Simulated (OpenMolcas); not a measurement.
# Run report: Ni²⁺, multiconfigurational calculation

Ni²⁺, among 6 point charges of −2 e at 1.73 Å, trigonal antiprism (D3d), axial distortion 1.07, whose field is part of the energies. Computed at this level: state-averaged CASSCF, active space 8 electrons in the shell 3d, basis ANO-RCC-VTZP, DKH2 scalar Hamiltonian, spin-orbit coupling by RASSI with atomic mean-field integrals (OpenMolcas).

**Input**
```
&GATEWAY
Coord
1

Ni 0.0 0.0 0.0
Basis=ANO-RCC-VTZP
Group=XYZ
NoMove
AngMom=0.0 0.0 0.0
AMFI
XField
3 Angstrom 0
0.000000 1.476125 0.902194 -2.000000
1.278362 -0.738063 0.902194 -2.000000
1.278362 0.738063 -0.902194 -2.000000
&SEWARD
&RASSCF
FileOrb=start.orb
Symmetry=1
Spin=3
nActEl=8 0 0
Inactive=3 6
Ras2=5 0
CIRoot=10 10 1
SDav=10
CIMx=300
Iter=120 100
PrWF=0.3
OrbListing=Nothing
MaxOrb=0
SupSym
1
15 4 5 6 7 8 12 13 14 15 16 17 18 19 20 21
0
>>> COPY $Project.JobIph JOB001
&RASSCF
FileOrb=start.orb
Symmetry=1
Spin=1
nActEl=8 0 0
Inactive=3 6
Ras2=5 0
CIRoot=15 15 1
SDav=15
CIMx=300
Iter=120 100
PrWF=0.3
OrbListing=Nothing
MaxOrb=0
SupSym
1
15 4 5 6 7 8 12 13 14 15 16 17 18 19 20 21
0
>>> COPY $Project.JobIph JOB002
&RASSI
NrOfJobIphs=2 10 15
1 2 3 4 5 6 7 8 9 10
1 2 3 4 5 6 7 8 9 10 11 12 13 14 15
IphNames
JOB001
JOB002
EJob
SpinOrbit
DIPRint=1.0
SOCoupling=1000.0
Subsets=2
Property=9
'ANGMOM' 1 'ANGMOM' 2 'ANGMOM' 3 'MLTPL  1' 1 'MLTPL  1' 2 'MLTPL  1' 3
'AMFI' 1 'AMFI' 2 'AMFI' 3
SOProperty=3
'ANGMOM' 1 'ANGMOM' 2 'ANGMOM' 3
```

The file start.orb holds starting orbitals from an earlier step. A driver script formed the levels outside the program, from RASSI's spin-orbit matrix and the active-space energies, averaged over the components of each term or state.

Hardware: 1 thread of Arm Neoverse V2, 24 GiB of memory available, shared host.

Launched with:
```bash
OMP_NUM_THREADS=1 MOLCAS_MEM=1689 MOLCAS_PROJECT=a pymolcas a.inp > a.log  # once for each step of the input, in one work folder
```

**Output (extracts)**
```
--- SEWARD ---
Basis set label: NI.ANO-RCC...6S5P3D2F1G.

      Electronic valence basis set:
      ------------------
      Associated Effective Charge  28.000000 au
      Associated Actual Charge     28.000000 au
      Nuclear Model: Point charge

      Shell  nPrim  nBasis  Cartesian Spherical Contaminant
         s      21       6        X
         p      15       5        X
         d      10       3                 X
         f       6       2                 X
         g       4       1                 X
                  Relativistic Douglas-Kroll-Hess integrals:
                    - DKH order of Hamiltonian: 2
                    - DKH order of Properties : 0
                  Atomic mean-field integrals
--- RASSCF ---
Wave function specifications:
      -----------------------------

      Number of closed shell electrons          18
      Number of electrons in active shells       8
      Max number of holes in RAS1 space          0
      Max nr of electrons in RAS3 space          0
      Number of inactive orbitals                9
      Number of active orbitals                  5
      Number of secondary orbitals              45
      Spin quantum number                      1.0
      State symmetry                             1
Orbital specifications:
      -----------------------

      Symmetry species                           1   2
                                                ag  au
      Frozen orbitals                            0   0
      Inactive orbitals                          3   6
      Active orbitals                            5   0
      RAS1 orbitals                              0   0
      RAS2 orbitals                              5   0
      RAS3 orbitals                              0   0
      Secondary orbitals                        22  23
      Deleted orbitals                           0   0
      Number of basis functions                 30  29
      Number of CSFs                            10
      Number of root(s) required                10
      Iter CI   SX   CI       RASSCF       Energy    max ROT     max BLB   max BLB  Level Ln srch  Step   QN
          iter iter root      energy       change     param      element    value   shift minimum  type update
 Nr of preliminary CI iterations:   1
      Total energies have been shifted. Add                -1000.00 au
        1   1   12    0  -525.45355007    0.00E+00  -1.00E-01*   5  13 1  2.96E-01*  0.00   0.00    SX    NO
        2   1   13    0  -525.49888145   -4.53E-02* -9.09E-02    6  12 2  2.66E-01*  0.00   0.00    SX    NO
        3   1   13    0  -525.49936762   -4.86E-04*  7.80E-02    6  12 2 -2.46E-01*  0.00   0.00    SX    NO
        4   1   13    0  -525.50662560   -7.26E-03* -7.97E-02    6  12 2  2.38E-01*  0.00   0.00    SX    NO
        5   1   13    0  -525.50478656    1.84E-03* -2.51E-02    6  12 2 -2.34E-01*  0.00   0.50    LS   YES
        6   1   12    0  -525.54461527   -3.98E-02*  2.83E-02    6  12 2 -8.36E-02*  0.00   1.59    SX   YES
        7   1   13    0  -525.54705597   -2.44E-03*  2.27E-02    6  12 2  6.96E-02*  0.00   0.56    SX   YES
        8   1   12    0  -525.54802183   -9.66E-04* -1.99E-02    6  12 2 -5.89E-02*  0.00   0.54    SX   YES
        9   1   12    0  -525.54875452   -7.33E-04*  1.77E-02    6  12 2  5.20E-02*  0.00   0.53    SX   YES
       10   1   12    0  -525.54913602   -3.81E-04*  1.61E-02    6  12 2 -4.68E-02*  0.00   0.52    SX   YES
        ...
       50   1   11    0  -525.55071105    1.77E-09  -4.75E-03    6  12 2 -1.87E-02*  0.00   0.50    SX   YES
       51   1   11    0  -525.55096049   -2.49E-04*  1.37E-03    6  12 2  7.66E-03*  0.00   0.71    QN   YES
       52   1    6    0  -525.55100987   -4.94E-05* -7.59E-06    6  19 1  2.44E-05   0.00   1.00    QN   YES
       53   1    4    0  -525.55100987   -8.21E-10  -7.97E-07    3  12 2  3.00E-06   0.00   1.03    QN   YES
      Convergence after 53 iterations
       54   1    4    0  -525.55100987   -8.87E-12  -7.97E-07    6  14 1  4.91E-07   0.00   1.03    QN   YES
      Natural orbitals and occupation numbers for root  1
      sym 1:   1.997115   1.997115   2.000000   1.002885   1.002885
      Natural orbitals and occupation numbers for root  2
      sym 1:   1.500002   1.499998   2.000000   1.500002   1.499998
      Natural orbitals and occupation numbers for root  3
      sym 1:   1.717432   1.282568   2.000000   1.282568   1.717432
::    RASSCF root number  1 Total energy:  -1525.61806699
::    RASSCF root number  2 Total energy:  -1525.58997822
::    RASSCF root number  3 Total energy:  -1525.58274486
::    RASSCF root number  4 Total energy:  -1525.58274485
::    RASSCF root number  5 Total energy:  -1525.56228779
::    RASSCF root number  6 Total energy:  -1525.56228778
::    RASSCF root number  7 Total energy:  -1525.55634721
::    RASSCF root number  8 Total energy:  -1525.50442054
::    RASSCF root number  9 Total energy:  -1525.47561029
::    RASSCF root number 10 Total energy:  -1525.47561021
--- RASSCF ---
Wave function specifications:
      -----------------------------

      Number of closed shell electrons          18
      Number of electrons in active shells       8
      Max number of holes in RAS1 space          0
      Max nr of electrons in RAS3 space          0
      Number of inactive orbitals                9
      Number of active orbitals                  5
      Number of secondary orbitals              45
      Spin quantum number                      0.0
      State symmetry                             1
Orbital specifications:
      -----------------------

      Symmetry species                           1   2
                                                ag  au
      Frozen orbitals                            0   0
      Inactive orbitals                          3   6
      Active orbitals                            5   0
      RAS1 orbitals                              0   0
      RAS2 orbitals                              5   0
      RAS3 orbitals                              0   0
      Secondary orbitals                        22  23
      Deleted orbitals                           0   0
      Number of basis functions                 30  29
      Number of CSFs                            15
      Number of root(s) required                15
      Iter CI   SX   CI       RASSCF       Energy    max ROT     max BLB   max BLB  Level Ln srch  Step   QN
          iter iter root      energy       change     param      element    value   shift minimum  type update
 Nr of preliminary CI iterations:   1
      Total energies have been shifted. Add                -1000.00 au
        1   1    9    0  -525.46519011    0.00E+00   4.12E-03    7  15 1 -8.54E-03*  0.00   0.00    SX    NO
        2   1   11    0  -525.46527559   -8.55E-05*  2.76E-03    4  12 2 -1.19E-02*  0.00   0.00    SX    NO
        3   1   11    0  -525.46526541    1.02E-05* -3.04E-03    4  12 2  1.11E-02*  0.00   0.00    SX    NO
        4   1   11    0  -525.46525129    1.41E-05*  3.19E-03    4  12 2 -1.20E-02*  0.00   0.00    SX    NO
        5   1   11    0  -525.46523670    1.46E-05* -2.34E-03    4  12 2  1.27E-02*  0.00   0.49    SX   YES
        6   1   11    0  -525.46534928   -1.13E-04* -6.94E-04    4  12 2 -5.38E-03*  0.00   0.70    QN   YES
        7   1    7    0  -525.46537405   -2.48E-05* -7.01E-06    4  12 2 -3.36E-05   0.00   1.01    QN   YES
        8   1    3    0  -525.46537405   -1.46E-09   2.04E-07    1  12 2  1.24E-06   0.00   1.00    QN   YES
      Convergence after  8 iterations
        9   1    3    0  -525.46537405   -6.14E-12   2.04E-07    1  12 2 -2.86E-07   0.00   1.00    QN   YES
      Natural orbitals and occupation numbers for root  1
      sym 1:   1.921522   1.078478   1.921521   1.078478   2.000000
      Natural orbitals and occupation numbers for root  2
      sym 1:   1.990369   1.078357   1.952566   1.078601   1.900107
      Natural orbitals and occupation numbers for root  3
      sym 1:   1.317884   1.771669   1.771670   1.317886   1.820891
::    RASSCF root number  1 Total energy:  -1525.52814995
::    RASSCF root number  2 Total energy:  -1525.52814994
::    RASSCF root number  3 Total energy:  -1525.51161613
::    RASSCF root number  4 Total energy:  -1525.49823454
::    RASSCF root number  5 Total energy:  -1525.49823452
::    RASSCF root number  6 Total energy:  -1525.47756511
::    RASSCF root number  7 Total energy:  -1525.47694344
::    RASSCF root number  8 Total energy:  -1525.47694340
::    RASSCF root number  9 Total energy:  -1525.47386478
::    RASSCF root number 10 Total energy:  -1525.45471801
::    RASSCF root number 11 Total energy:  -1525.45471801
::    RASSCF root number 12 Total energy:  -1525.43894844
::    RASSCF root number 13 Total energy:  -1525.43894839
::    RASSCF root number 14 Total energy:  -1525.43353581
::    RASSCF root number 15 Total energy:  -1525.29004035
--- RASSI ---
SPIN-FREE ENERGIES:
  (Shifted by EMIN (a.u.) =      -1525.6180669857)

 SF State       Relative EMIN(au)   Rel lowest level(eV)    D:o, cm**(-1)      L_eff

     1             0.0000000000        0.0000000000              0.0000         3.0
     2             0.0280887683        0.7643343224           6164.7721         3.0
     3             0.0353221262        0.9611640180           7752.3106         3.0
     4             0.0353221380        0.9611643401           7752.3132         3.0
     5             0.0557792003        1.5178293633          12242.1194         2.9
     6             0.0557792039        1.5178294611          12242.1202         2.9
     7             0.0617197796        1.6794807623          13545.9259         3.0
    11             0.0899170381        2.4467672543          19734.5088         2.5
    12             0.0899170422        2.4467673665          19734.5097         2.5
    13             0.1064508523        2.8966752591          23363.2616         2.2
     8             0.1136464457        3.0924773293          24942.5118         1.0
    14             0.1198324496        3.2608070708          26300.1827         2.3
    15             0.1198324678        3.2608075660          26300.1867         2.3
    16             0.1405018758        3.8232508119          30836.5974         3.9
    17             0.1411235475        3.8401673602          30973.0386         3.7
    18             0.1411235820        3.8401682987          30973.0461         3.7
     9             0.1424566992        3.8764442663          31265.6316         1.2
    10             0.1424567752        3.8764463345          31265.6482         1.2
    19             0.1442022080        3.9239419782          31648.7264         4.0
    20             0.1633489778        4.4449521285          35850.9567         3.9
    21             0.1633489791        4.4449521644          35850.9570         3.9
    22             0.1791185448        4.8740639068          39311.9766         3.9
    23             0.1791185939        4.8740652434          39311.9874         3.9
    24             0.1845311774        5.0213491433          40499.9121         3.9
    25             0.3280266339        8.9260594333          71993.5245         0.3
     Dipole printing threshold changed to   1.00000000E+00
Eigenvalues of complex Hamiltonian:
   -----------------------------------
  (Shifted by EMIN (a.u.) =      -1525.6180669857)

 SO State       Relative EMIN(au)   Rel lowest level(eV)    D:o, cm**(-1)     J-value

     1            -0.0006746777        0.0000000000              0.0000         2.4
     2            -0.0006746774        0.0000000069              0.0001         2.4
     3            -0.0005283334        0.0039822299             32.1189         2.7
     4             0.0276530824        0.7708376204           6217.2247         2.0
     5             0.0277680398        0.7739657725           6242.4549         1.8
     6             0.0277680414        0.7739658157           6242.4553         1.8
     7             0.0339461001        0.9420793566           7598.3824         3.1
     8             0.0339461026        0.9420794259           7598.3830         3.1
     9             0.0350516433        0.9721627200           7841.0211         3.0
    10             0.0350516553        0.9721630464           7841.0238         3.0
    11             0.0358825065        0.9947716605           8023.3745         2.8
    12             0.0359910541        0.9977253895           8047.1980         2.8
    13             0.0525616559        1.4486344370          11684.0247         3.0
    14             0.0540250266        1.4884547813          12005.1974         2.5
    15             0.0553931766        1.5256840384          12305.4716         2.8
    16             0.0553931767        1.5256840411          12305.4717         2.8
    17             0.0581647420        1.6011021748          12913.7599         2.4
    18             0.0581647424        1.6011021865          12913.7600         2.4
    19             0.0626513629        1.7231893510          13898.4594         2.2
    20             0.0626513647        1.7231893991          13898.4598         2.2
    21             0.0629595672        1.7315760156          13966.1024         2.1
    22             0.0901445368        2.4713167234          19932.5136         1.9
    23             0.0901445400        2.4713168111          19932.5143         1.9
    24             0.1050170701        2.8760189725          23196.6574         2.1
    25             0.1135216053        3.1074391646          25063.1871         1.4
    26             0.1135216060        3.1074391843          25063.1873         1.4
    27             0.1150543978        3.1491485739          25399.5962         1.7
    28             0.1194991957        3.2700976849          26375.1166         1.2
    29             0.1194992137        3.2700981768          26375.1205         1.2
    30             0.1404981513        3.8415083772          30983.8546         1.7
    31             0.1404981570        3.8415085337          30983.8559         1.7
    32             0.1405325130        3.8424434064          30991.3961         2.9
    33             0.1418896772        3.8793737248          31289.2592         1.2
    34             0.1418896878        3.8793740140          31289.2616         1.2
    35             0.1433568762        3.9192982454          31611.2722         1.6
    36             0.1433569133        3.9192992541          31611.2803         1.6
    37             0.1436421999        3.9270622972          31673.8935         1.7
    38             0.1440187748        3.9373094236          31756.5422         1.1
    39             0.1445376847        3.9514296809          31870.4297         2.5
    40             0.1634749902        4.4667400159          36026.6879         3.3
    41             0.1634749916        4.4667400534          36026.6882         3.3
Weights of the five most important spin-orbit-free states for each spin-orbit state.

 SO State  Total energy (au)           Spin-free states, spin, and weights
 -------------------------------------------------------------------------------------------------------
    1        -0.000675       1 1.0  0.9807    2 1.0  0.0131    3 1.0  0.0057   15 0.0  0.0004   17 0.0  0.0000
    2        -0.000675       1 1.0  0.9807    2 1.0  0.0131    4 1.0  0.0057   14 0.0  0.0004   18 0.0  0.0000
    3        -0.000528       1 1.0  0.9872    3 1.0  0.0060    4 1.0  0.0060   13 0.0  0.0006   24 0.0  0.0001
    4         0.027653       2 1.0  0.9657    3 1.0  0.0121    4 1.0  0.0121    6 1.0  0.0049    5 1.0  0.0049
    5         0.027768       2 1.0  0.9445    4 1.0  0.0316    1 1.0  0.0098    7 1.0  0.0087    6 1.0  0.0028
    6         0.027768       2 1.0  0.9445    3 1.0  0.0316    1 1.0  0.0098    7 1.0  0.0087    5 1.0  0.0028
    7         0.033946       3 1.0  0.5007    4 1.0  0.4629    5 1.0  0.0238    2 1.0  0.0061    6 1.0  0.0046
    8         0.033946       4 1.0  0.5007    3 1.0  0.4629    6 1.0  0.0238    2 1.0  0.0061    5 1.0  0.0046
    9         0.035052       3 1.0  0.9227    2 1.0  0.0255    4 1.0  0.0224    5 1.0  0.0097    1 1.0  0.0083
   10         0.035052       4 1.0  0.9227    2 1.0  0.0255    3 1.0  0.0224    6 1.0  0.0097    1 1.0  0.0083
   11         0.035883       4 1.0  0.4860    3 1.0  0.4860    1 1.0  0.0119    7 1.0  0.0082    5 1.0  0.0032
   12         0.035991       4 1.0  0.4834    3 1.0  0.4834    2 1.0  0.0269    5 1.0  0.0031    6 1.0  0.0031
```

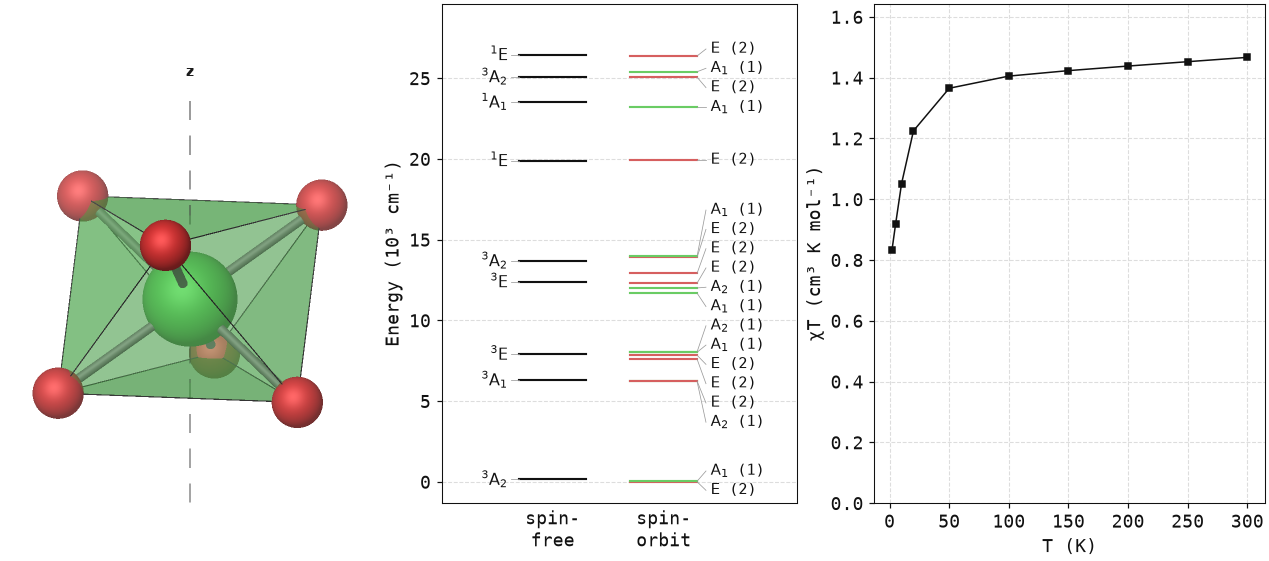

Figure 1. Ni²⁺ (3d⁸) among 6 point charges of −2 e at 1.73 Å, arranged as: trigonal antiprism (D3d), axial distortion 1.07, with its levels and susceptibility. Labels give the representation in O, Td, D4 or D3 as the site allows (double group for half-integer spin) where it could be assigned and, in brackets, the degeneracy; spin-free states, where drawn, share the zero of the spin-orbit levels. Powder susceptibility by Van Vleck's formula. The ground level is E, doubly degenerate, 100 % from states of spin multiplicity 3. Its principal g values are 0.00, 0.00 and 4.98, easy-axis. The next level lies at 32 cm⁻¹ (A₁). The lowest spin-free state is ³A₂, from the free-ion F term; of the same spin there follow at 6,160 cm⁻¹ (³A₁), 7,750 cm⁻¹ (³E) and 12,200 cm⁻¹ (³E) above it. χT is 0.833 cm³ K mol⁻¹ at 2 K and 1.47 at 300 K, an effective moment of 3.43 μB.

**Summary**

- outcome: converged
- energy of the lowest spin-free term: −1525.61807 hartree
- energy of the lowest spin-orbit level: −1525.61874 hartree
- largest spread among components of a term: 0.0 cm⁻¹
- wall time: 7.9 s

**Notes**

Without dynamic correlation the splittings between terms come out too large, often by 20 to 50 %. To bear in mind: point charges lack covalency, field too small at true ligand charges.
